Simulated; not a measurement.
# TaRu: scans of the energy surface, part 3 of 3

This session takes TaRu and sets out to relax the cell, disturb the structure and relax it again and break the symmetry and see whether a relaxation comes back.

DFT r2SCAN, scalar-relativistic, plane waves, PAW. Earlier steps stand in the parts before.

## Step 4: The reference: the undisturbed cell on the scan's mesh

Input file input.yaml:

```yaml
crystal:
  lattice:
    - [2.149909779, -2.1503584693, 0.0]
    - [2.149909779, 2.1503584693, 0.0]
    - [0.0, 0.0, 3.4024883735]
  atoms:
    - { symbol: Ta, position: [0.5, 0.5, 0.5] }
    - { symbol: Ru, position: [0.0, 0.0, 0.0] }
basis:
  ecutwfc: 500
kpoints:
  mp_grid: { grid: [12, 12, 10] }
hamiltonian:
  xc: r2scan
scf:
  occupations: { method: gaussian, width: 0.15 }
output:
  forces: true
  stress: true
  eigenvalues: true
```

Command:

```console
> dft run input.yaml --threads 1 --pin off --max-ram 2560MiB --backend cpu --events-out ev --progress --plain --runs-dir out
```

Log:

```text
Warning: RAYON_NUM_THREADS=1 ignored (pool sized by the plan → 1); use --threads N
Engine: dft, x86_64-unknown-linux-gnu
Pseudopotentials: kind: paw
Pseudopotential: Ta, paw, valence charge 13, recommended cutoff 500 eV (meta_gga), Ta.paw
Pseudopotential: Ru, paw, valence charge 16, recommended cutoff 500 eV (meta_gga), Ru.paw
Functional definition: r2SCAN
  parameter k0 = 0.174
  parameter k1 = 0.065
  parameter a1 = 4.9479
  exchange = r2scan_x(k0 = k0, k1 = k1, a1 = a1)
  correlation = r2scan_c
Crystal: 2 atoms, lattice volume = 31.460 Å³
Basis set: ecut = 500 eV, 805 PW (Γ), exchange–correlation on 96×96×100 points (64 copies of the dense FFT grid, shifted against one another)
Bands: 19, of which v1, the nominal top of the filled ones, is band 15 counted from 1 (14 counted from 0)
Symmetry: 8 space group operations
Space group: Cmmm (ITA 65), of the structure as read, at distance tolerance 3.2e-5 Å
k-points: 258 of 1440
Non-local potential: Ta, projectors of the file, l = 0: 3, l = 1: 2, l = 2: 2, l = 3: 1
Non-local potential: Ru, projectors of the file, l = 0: 3, l = 1: 2, l = 2: 2, l = 3: 1
PAW form: soft (Blöchl's): semilocal exchange-correlation on the pseudo side does not see the compensation charge
PAW frozen core: Ta, regenerated for the run's functional (the file was generated under x = pbe(κ = 0.804, μ = 0.2195149727645171), c = pbe(β = 0.06672455060314922))
PAW frozen core: Ru, regenerated for the run's functional (the file was generated under x = pbe(κ = 0.804, μ = 0.2195149727645171), c = pbe(β = 0.06672455060314922))
PAW one-centre angular grid: Ta, 590 points (default); XC on 160 Gauss nodes
PAW one-centre angular grid: Ru, 590 points (default); XC on 160 Gauss nodes
Initial density: superposition of atomic densities (neutral atoms: chi_scale 0, normalization atom), corrected by the library's trained network
Initial wavefunctions: pseudopotential atomic-orbital guess
Functional: x = r2scan, c = r2scan; τ floored in thin density (d = 2e-4 eV/Å³)
SCF iter   1: F=—  HF=-15835.714757 eV  |F-HF|=—  |Δ(HF+E_count)|=         —  Δρ=8.24e-3  dr2=1.23e-2  dr2_τ=3.15e-2  ethr=1.77e-3  ⟨swp⟩=5.0  Hψ=21271  notcnv=0
preconditioner: auto → none  [metal: Δε(μ)=0.013 eV  Ē_g=5.914 eV  σ=0.150 eV  W_gap=0.05  n_scr=6 (ndim 8)  ℏωp=23.9 eV  f_vac=0.000  D(μ)=2.07/eV (n_scr^D=18)  sad-step TF]
SCF iter   2: F=—  HF=-15835.734769 eV  |F-HF|=—  |Δ(HF+E_count)|=   2.00e-2  Δρ=5.26e-3  dr2=5.49e-3  dr2_τ=4.31e-4  ethr=4.24e-5  ⟨swp⟩=2.3  Hψ=10215  notcnv=0
SCF iter   3: F=—  HF=-15835.735872 eV  |F-HF|=—  |Δ(HF+E_count)|=   1.10e-3  Δρ=3.12e-3  dr2=5.59e-3  dr2_τ=3.26e-4  ethr=1.89e-5  ⟨swp⟩=2.4  Hψ=7776  notcnv=0
SCF iter   4: F=—  HF=-15835.735296 eV  |F-HF|=—  |Δ(HF+E_count)|=   5.76e-4  Δρ=1.19e-3  dr2=5.53e-4  dr2_τ=1.51e-4  ethr=1.89e-5  ⟨swp⟩=2.0  Hψ=5708  notcnv=0
SCF iter   5: F=—  HF=-15835.735253 eV  |F-HF|=—  |Δ(HF+E_count)|=   4.29e-5  Δρ=4.77e-4  dr2=7.22e-5  dr2_τ=8.23e-7  ethr=1.91e-6  ⟨swp⟩=1.2  Hψ=4950  notcnv=0
SCF iter   6: F=—  HF=-15835.735249 eV  |F-HF|=—  |Δ(HF+E_count)|=   4.08e-6  Δρ=1.47e-4  dr2=1.12e-5  dr2_τ=3.86e-7  ethr=2.49e-7  ⟨swp⟩=1.1  Hψ=5062  notcnv=0
SCF iter   7: F=—  HF=-15835.735248 eV  |F-HF|=—  |Δ(HF+E_count)|=   1.06e-6  Δρ=2.93e-5  dr2=5.53e-7  dr2_τ=1.51e-8  ethr=3.85e-8  ⟨swp⟩=1.3  Hψ=4952  notcnv=0
SCF iter   8: F=-15835.735248 eV  HF=-15835.735248 eV  |F-HF|=9.22e-9  |Δ(HF+E_count)|=   4.60e-8  Δρ=4.45e-6  dr2=1.11e-8  dr2_τ=4.33e-10  ethr=3.45e-10  ⟨swp⟩=4.2  Hψ=19551  notcnv=0
SCF 1 converged in 8 iterations: F = -15835.735248 eV  dr2 = 1.11e-8
SCF converged after 8 iterations
Free energy (F): -15835.735248 eV
Harris-Foulkes:  -15835.735248 eV  (|F-HF|=9.22e-9)
Internal energy: -15835.711213 eV  (E = F + TS)
E sigma→0 (E₀):  -15835.723231 eV
Entropy (-TS):   -0.024035 eV (-12.017 meV/atom)
Fermi energy:    21.472672 eV
--- Per-component energies (eV) ---
  E_band       = -197.642547
  E_kinetic    = 881.346892
  E_local      = -1915.935553  (includes V_loc(G=0)·N_el)
  E_nonlocal   = 357.234016
  E_hartree    = 644.066988
  E_xc         = -389.085796
  E_vxc        = -489.604388  (∫ρ·V_xc dr)
  E_paw        = -11901.865100  (= ΣΔE_a)
  E_vpaw       = -348.876424  (= ΣTr[D̂ρ^β])
  E_aug_tail   = 0.000161  (compensation charges beyond the density's cutoff)
  E_vtau       = 30.061255  (kinetic-family band-sum trace: ∫τ·v_τ [+ j·A + Jᵃ·Aᵃ] dr)
  E_ewald      = -3510.405585
  E_core_change = -1.067236  (= ΣΔE_core)
  E_smearing   = -0.024035  (= −TS)
  E_closure    = -0.000000  (closes the sum)
  Σ components = -15835.735248   (vs F -15835.735248, Δ=0.00e0)
--- Forces (eV/Å), atoms counted from 1 ---
  atom   1  Ta     0.00000000     0.00000000    -0.00000000
  atom   2  Ru    -0.00000000     0.00000000     0.00000000
  max |Σ_I F_I| component: 3.31e-29 eV/Å
--- Stress (GPa, compression-positive) ---
        0.221514       0.000000       0.000000
        0.000000       0.193114      -0.000000
        0.000000      -0.000000      -0.550876
  P = ⅓ Tr σ = -0.0454 GPa (-0.454 kbar)
--- Band table (eV; the first three rows and the last of 258) ---
  k-point 0: bands = ["-53.6799", "-48.8629", "-22.8996", "-22.8471", "-22.8470", "-14.6236", "-14.4721", "-14.4720", "12.3383", "15.3201", "15.5785", "18.9488", "18.9516", "19.8823", "21.9563", "23.4597", "26.0233", "26.0812", "26.0843"]
  k-point 1: bands = ["-53.6793", "-48.8628", "-22.9029", "-22.8460", "-22.8458", "-14.6435", "-14.4733", "-14.4732", "12.5392", "15.4546", "15.6795", "18.9801", "18.9828", "19.9341", "21.7128", "23.4162", "25.5439", "25.5465", "25.9113"]
  k-point 2: bands = ["-53.6779", "-48.8627", "-22.9117", "-22.8429", "-22.8427", "-14.6953", "-14.4766", "-14.4765", "13.1170", "15.8123", "15.9772", "19.0767", "19.0789", "20.0774", "21.0651", "23.2049", "24.4745", "24.4762", "25.6143"]
  k-point 257: bands = ["-53.6462", "-48.8110", "-22.9988", "-22.9988", "-22.9026", "-14.9145", "-14.9144", "-14.7266", "17.2606", "17.7709", "17.7720", "18.0656", "18.7595", "18.7612", "21.1377", "21.9353", "25.4811", "26.9141", "29.6506"]
```

Run time: 30 s. Hardware: 1 thread of Intel Xeon Platinum 8259CL at 2.50GHz (Skylake/Cascade Lake), shared host; peak memory 0.56 GiB.

The reference gives a free energy of -15835.7352 eV, pressure -0.05 GPa, largest force 0.000 eV/Å and gap on the mesh none (metal).

## Step 5: The disturbance

All atoms moved at random, sigma 0.05 Å a component, cell strained at random, sigma 0.06. Displacements in the unstrained cell, with the mean shift removed:

| atom | ux (Å) | uy (Å) | uz (Å) |
| --- | --- | --- | --- |
| Ta1 | 0.026 | 0.016 | -0.036 |
| Ru2 | -0.026 | -0.016 | 0.036 |

Strain (xx, yy, zz, yz, xz, xy; engineering shear): (0.0437, -0.0735, 0.0778, 0.1425, -0.0452, 0.0821).

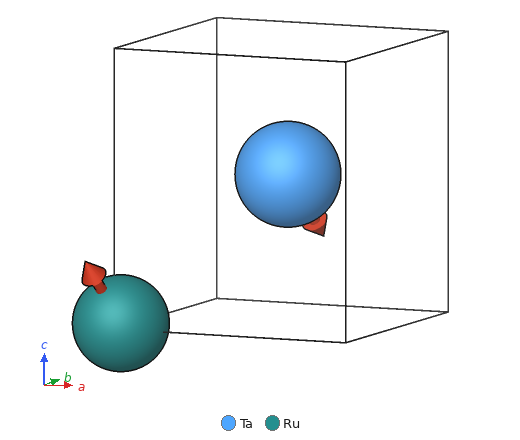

The displacements as arrows, enlarged. Each atom of the cell is drawn once.

## Step 6: The disturbed cell, one point

Input file input.yaml:

```yaml
crystal:
  lattice:
    - [2.1555417559, -1.9040001763, -0.2017622731]
    - [2.3319811044, 2.0804027093, 0.1046663393]
    - [-0.0768329418, 0.2424292986, 3.6673602012]
  atoms:
    - { symbol: Ta, position: [0.5023848415, 0.5097727273, 0.4894759287] }
    - { symbol: Ru, position: [-0.0023848415, -0.0097727273, 0.0105240713] }
basis:
  ecutwfc: 500
kpoints:
  mp_grid: { grid: [12, 12, 10] }
hamiltonian:
  xc: r2scan
scf:
  occupations: { method: gaussian, width: 0.15 }
output:
  forces: true
  stress: true
  eigenvalues: true
```

Command:

```console
> dft run input.yaml --threads 1 --pin off --max-ram 2560MiB --backend cpu --events-out ev --progress --plain --runs-dir out
```

Log, shortened:

```text
Warning: RAYON_NUM_THREADS=1 ignored (pool sized by the plan → 1); use --threads N
[...]
[... 4 set-up lines as earlier in the session ...]
[...]
Crystal: 2 atoms, lattice volume = 32.544 Å³
[...]
--- Stress (GPa, compression-positive) ---
       -6.869811      -9.499263       0.347639
       -9.499263       4.859379     -13.397863
        0.347639     -13.397862      -6.439264
  P = ⅓ Tr σ = -2.8166 GPa (-28.166 kbar)
--- Band table (eV; the first three rows and the last of 724) ---
  k-point 0: bands = ["-54.4424", "-49.7395", "-23.8977", "-23.5680", "-23.4340", "-15.5495", "-15.4101", "-15.1777", "11.7344", "14.6163", "15.2135", "16.8612", "18.3920", "19.6052", "21.0233", "22.8946", "24.3560", "24.8901", "25.7900"]
[...]
```

Wall time 92 s (1 thread of Intel Xeon Platinum 8259CL at 2.50GHz (Skylake/Cascade Lake), shared host); peak memory 0.93 GiB.

## Step 7: Breaking the symmetry

Cell sheared at random, sigma 0.06, atoms nudged by 0.01 Å. Displacements in the unstrained cell, with the mean shift removed:

| atom | ux (Å) | uy (Å) | uz (Å) |
| --- | --- | --- | --- |
| Ta1 | 0.003 | 0.012 | -0.007 |
| Ru2 | -0.003 | -0.012 | 0.007 |

Strain (xx, yy, zz, yz, xz, xy; engineering shear): (0.0228, -0.0290, 0.0062, -0.0496, -0.0565, 0.1337).

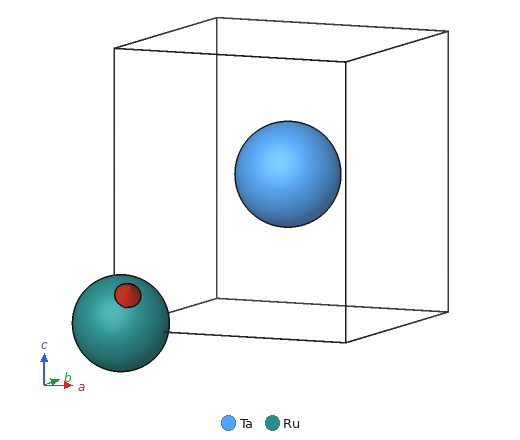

The displacements as arrows, enlarged. Each atom of the cell is drawn once.

## Step 8: The disturbed cell, one point

Input file input.yaml:

```yaml
crystal:
  lattice:
    - [2.0551545533, -1.944323577, -0.0074012765]
    - [2.3427126951, 2.2318217174, -0.1139881867]
    - [-0.0960566442, -0.0843256433, 3.4234564636]
  atoms:
    - { symbol: Ta, position: [0.4979879224, 0.5033757754, 0.497818701] }
    - { symbol: Ru, position: [0.0020120776, -0.0033757754, 0.002181299] }
basis:
  ecutwfc: 500
kpoints:
  mp_grid: { grid: [12, 12, 10] }
hamiltonian:
  xc: r2scan
scf:
  occupations: { method: gaussian, width: 0.15 }
output:
  forces: true
  stress: true
  eigenvalues: true
```

Command:

```console
> dft run input.yaml --threads 1 --pin off --max-ram 2560MiB --backend cpu --events-out ev --progress --plain --runs-dir out
```

Log, shortened:

```text
Warning: RAYON_NUM_THREADS=1 ignored (pool sized by the plan → 1); use --threads N
[...]
[... 4 set-up lines as earlier in the session ...]
[...]
Crystal: 2 atoms, lattice volume = 31.255 Å³
[...]
--- Stress (GPa, compression-positive) ---
        3.737852     -15.629606       5.053891
      -15.629603      10.150134       5.416144
        5.053891       5.416142      -0.847589
  P = ⅓ Tr σ = 4.3468 GPa (43.468 kbar)
--- Band table (eV; the first three rows and the last of 724) ---
  k-point 0: bands = ["-53.4745", "-48.6407", "-22.8340", "-22.6799", "-22.4522", "-14.4422", "-14.3935", "-14.0175", "12.4949", "15.3834", "15.7321", "18.1725", "19.6391", "20.5521", "21.5992", "24.0738", "25.8648", "26.3831", "26.9346"]
[...]
```

Run time: 82 s. Hardware: 1 thread of Intel Xeon Platinum 8259CL at 2.50GHz (Skylake/Cascade Lake), shared host; peak memory 0.9 GiB.

## Step 9: The disturbance

All Ru atoms moved 0.5 Å in one direction. Displacements in the unstrained cell, with the mean shift removed:

| atom | ux (Å) | uy (Å) | uz (Å) |
| --- | --- | --- | --- |
| Ta1 | -0.078 | -0.220 | -0.089 |
| Ru2 | 0.078 | 0.220 | 0.089 |

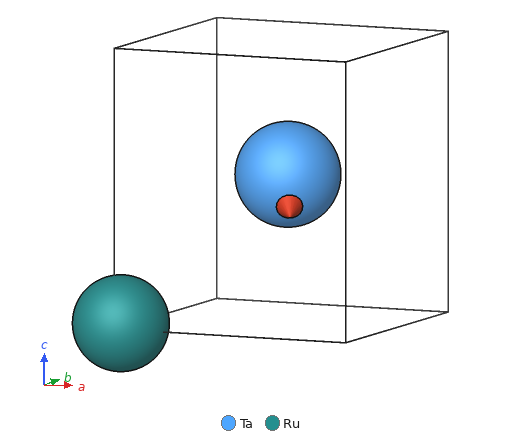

The displacements as arrows, enlarged. Each atom of the cell is drawn once.

## Step 10: Single point of the disturbed structure

Input file input.yaml:

```yaml
crystal:
  lattice:
    - [2.149909779, -2.1503584693, 0.0]
    - [2.149909779, 2.1503584693, 0.0]
    - [0.0, 0.0, 3.4024883735]
  atoms:
    - { symbol: Ta, position: [0.5329450063, 0.4305885655, 0.4738638731] }
    - { symbol: Ru, position: [-0.0329450063, 0.0694114345, 0.0261361269] }
basis:
  ecutwfc: 500
kpoints:
  mp_grid: { grid: [12, 12, 10] }
hamiltonian:
  xc: r2scan
scf:
  occupations: { method: gaussian, width: 0.15 }
output:
  forces: true
  stress: true
  eigenvalues: true
```

Command:

```console
> dft run input.yaml --threads 1 --pin off --max-ram 2560MiB --backend cpu --events-out ev --progress --plain --runs-dir out
```

Log, shortened:

```text
Warning: RAYON_NUM_THREADS=1 ignored (pool sized by the plan → 1); use --threads N
[...]
[... 4 set-up lines as earlier in the session ...]
[...]
Crystal: 2 atoms, lattice volume = 31.460 Å³
[...]
--- Stress (GPa, compression-positive) ---
       10.128614      -4.481963       1.290506
       -4.481963      20.393793       9.390033
        1.290507       9.390037      28.688491
  P = ⅓ Tr σ = 19.7370 GPa (197.370 kbar)
--- Band table (eV; the first three rows and the last of 724) ---
  k-point 0: bands = ["-53.7091", "-48.6001", "-23.1052", "-22.9238", "-22.8313", "-14.4219", "-14.3059", "-14.2824", "12.5104", "15.0096", "15.9017", "18.1503", "19.3214", "20.0594", "20.9732", "23.2523", "24.7461", "25.2922", "27.0239"]
[...]
```

Wall time 89 s (1 thread of Intel Xeon Platinum 8259CL at 2.50GHz (Skylake/Cascade Lake), shared host); peak memory 0.89 GiB.

## Step 11: What came out

This closing draws on all 3 parts. Changes of volume or cell count from the first structure of part 1.

```
                                                                                quantity                                                                      value
                                                                            relaxed cell  a = 3.041 Å, b = 3.041 Å, c = 3.402 Å, α = 90.00°, β = 90.00°, γ = 90.00°
                                                                    space group (0.01 Å)                                                           P4/mmm (No. 123)
                                                                                  volume                                                              15.73 Å³/atom
                 formation energy (elements from runs with the same settings, not shown)                                                              -0.35 eV/atom
all atoms moved at random, sigma 0.05 A a component, cell strained at random, sigma 0.06                 converged, pressure -2.8 GPa, gap on the mesh none (metal)
                              cell sheared at random, sigma 0.06, atoms nudged by 0.01 A                  converged, pressure 4.3 GPa, gap on the mesh none (metal)
                                               all Ru atoms moved 0.5 A in one direction                 converged, pressure 19.7 GPa, gap on the mesh none (metal)
```

In words: Relaxation lowered the volume by 2.4 %. The shape changed too: the edges of the input's cell moved by +6.1, +6.1, -18.3 %. The session ran out of time before the planned runs were done. The runs treat Ta without spin-orbit coupling.
